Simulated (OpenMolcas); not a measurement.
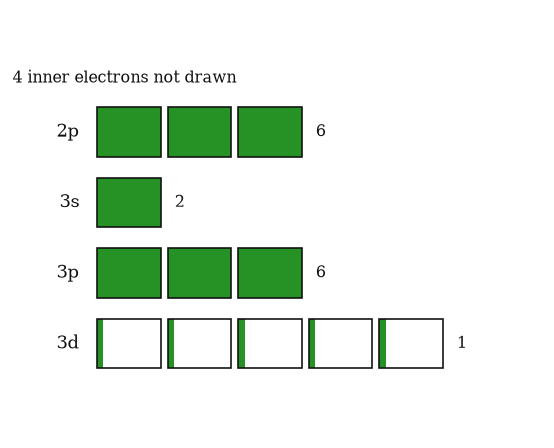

Fig. 1: The outer shells of the leading configuration of the lowest level: a box for each of the 2l + 1 orbitals, shaded by the share of the shell that is filled, with the electron count at the right.

## V⁴⁺: multiconfigurational calculation

- system: V⁴⁺, among 6 point charges of −1.1 e at 2.06 Å, octahedron (Oh), whose field is part of the energies.
- method: state-averaged SS-CASPT2, IPEA shift 0.25, imaginary shift 0.1 hartree, closed shells 3s 3p correlated, active space 1 electron in the shell 3d, basis ANO-RCC-VTZP, DKH2 scalar Hamiltonian, spin-orbit coupling by RASSI with atomic mean-field integrals (OpenMolcas)

## Input file
```
&GATEWAY
Coord
1

V 0.0 0.0 0.0
Basis=ANO-RCC-VTZP
Group=XYZ
NoMove
AngMom=0.0 0.0 0.0
AMFI
XField
3 Angstrom 0
2.060000 0.000000 0.000000 -1.100000
0.000000 2.060000 0.000000 -1.100000
0.000000 0.000000 2.060000 -1.100000
&SEWARD
&RASSCF
FileOrb=start.orb
Symmetry=1
Spin=2
nActEl=1 0 0
Inactive=3 6
Ras2=5 0
CIRoot=5 5 1
SDav=5
CIMx=300
Iter=120 100
PrWF=0.3
OrbListing=Nothing
MaxOrb=0
>>> COPY $Project.JobIph JOB001
&RASSI
NrOfJobIphs=1 5
1 2 3 4 5
IphNames
JOB001
EJob
SpinOrbit
DIPRint=1.0
SOCoupling=1000.0
Subsets=2
Property=9
'ANGMOM' 1 'ANGMOM' 2 'ANGMOM' 3 'MLTPL  1' 1 'MLTPL  1' 2 'MLTPL  1' 3
'AMFI' 1 'AMFI' 2 'AMFI' 3
SOProperty=3
'ANGMOM' 1 'ANGMOM' 2 'ANGMOM' 3
>>> COPY JOB001 $Project.JobIph
&CASPT2
Multistate=5 1 2 3 4 5
NoMult
Frozen=2 3
IPEA=0.25
Imaginary=0.1
MaxIter=60
WThr=0.0 0.3 0.05
PrWF=0.5
NoMix
```

The file start.orb holds starting orbitals from an earlier step. A driver script formed the levels outside the program, from RASSI's spin-orbit matrix and the CASPT2 energies (for multi-state variants, the effective Hamiltonian), averaged over the components of each term or state. The log and the time are those of the CASPT2 step.

Command:
```bash
OMP_NUM_THREADS=1 MOLCAS_MEM=1689 MOLCAS_PROJECT=a pymolcas a.inp > a.log  # once for each step of the input, in one work folder
```

## The program's output (extracts)
```
--- CASPT2 ---
Orbital specifications:
      -----------------------

      Symmetry species                           1   2
                                                ag  au
      Frozen orbitals                            2   3
      Inactive orbitals                          1   3
      Active orbitals                            5   0
      Secondary orbitals                        22  23
      Deleted orbitals                           0   0
      Number of basis functions                 30  29
Type of calculation                        SS-CASPT2
      Fock operator                              state-specific
      IPEA shift                                 0.25
      Real shift                                 0.00
      Imaginary shift                            0.10
      The input orbitals will be transformed to quasi-canonical
Reference energy:        -951.4816008237
      E2 (Non-variational):      -0.2664230624
      Shift correction:          -0.0000711013
      E2 (Variational):          -0.2664941637
      Total energy:            -951.7480949874
      Residual norm:              0.0000000409
      Reference weight:           0.96106
      Contributions to the CASPT2 correlation energy
      Active & Virtual Only:         -0.0000000001
      One Inactive Excited:          -0.0569184312
      Two Inactive Excited:          -0.2095046311
Reference energy:        -951.4816008237
      E2 (Non-variational):      -0.2664654686
      Shift correction:          -0.0000711390
      E2 (Variational):          -0.2665366076
      Total energy:            -951.7481374312
      Residual norm:              0.0000000410
      Reference weight:           0.96104
      Contributions to the CASPT2 correlation energy
      Active & Virtual Only:         -0.0000000001
      One Inactive Excited:          -0.0569647200
      Two Inactive Excited:          -0.2095007485
::    CASPT2 Root  1     Total energy:   -951.74809499
::    CASPT2 Root  2     Total energy:   -951.74813743
::    CASPT2 Root  3     Total energy:   -951.74809131
::    CASPT2 Root  4     Total energy:   -951.73842696
::    CASPT2 Root  5     Total energy:   -951.73851542
```

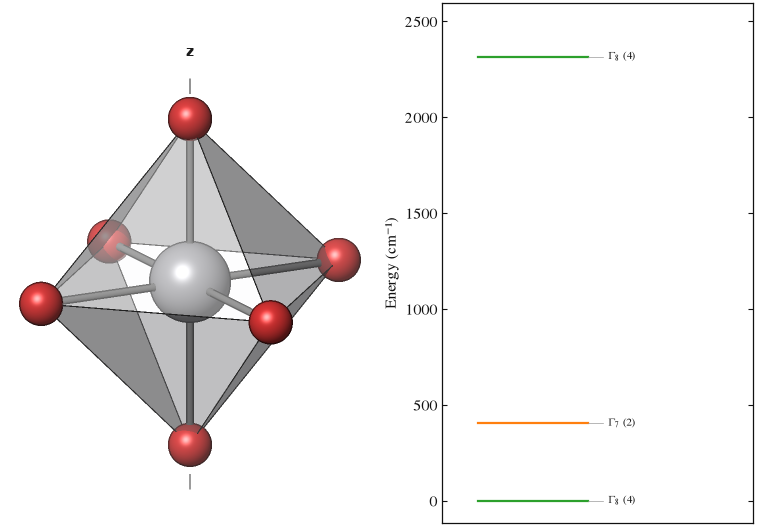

Fig. 2: V⁴⁺ (3d) among 6 point charges of −1.1 e at 2.06 Å, arranged as: octahedron (Oh), with its levels. Labels give the representation in O, Td, D4 or D3 as the site allows (double group for half-integer spin) where it could be assigned and, in brackets, the degeneracy; spin-free states, where drawn, share the zero of the spin-orbit levels. The ground level is Γ₈, 4-fold degenerate, 100 % from states of spin multiplicity 2. The next level lies at 403 cm⁻¹ (Γ₇).

## Key numbers

```
                                 quantity                                                                 value
                                  outcome                                                             converged
      energy of the lowest spin-free term                                                    −951.74811 hartree
    energy of the lowest spin-orbit level                                                    −951.74884 hartree
                CASPT2 correlation energy                                                       −0.2665 hartree
largest spread among components of a term                                                             19.4 cm⁻¹
                  lowest reference weight                                                                 0.961
                                 hardware  1 thread of Arm Neoverse V2, 24 GiB of memory available, shared host
                                wall time                                                                0.67 s
```

## Remarks

Caveats: point charges lack covalency, field too small at true ligand charges.
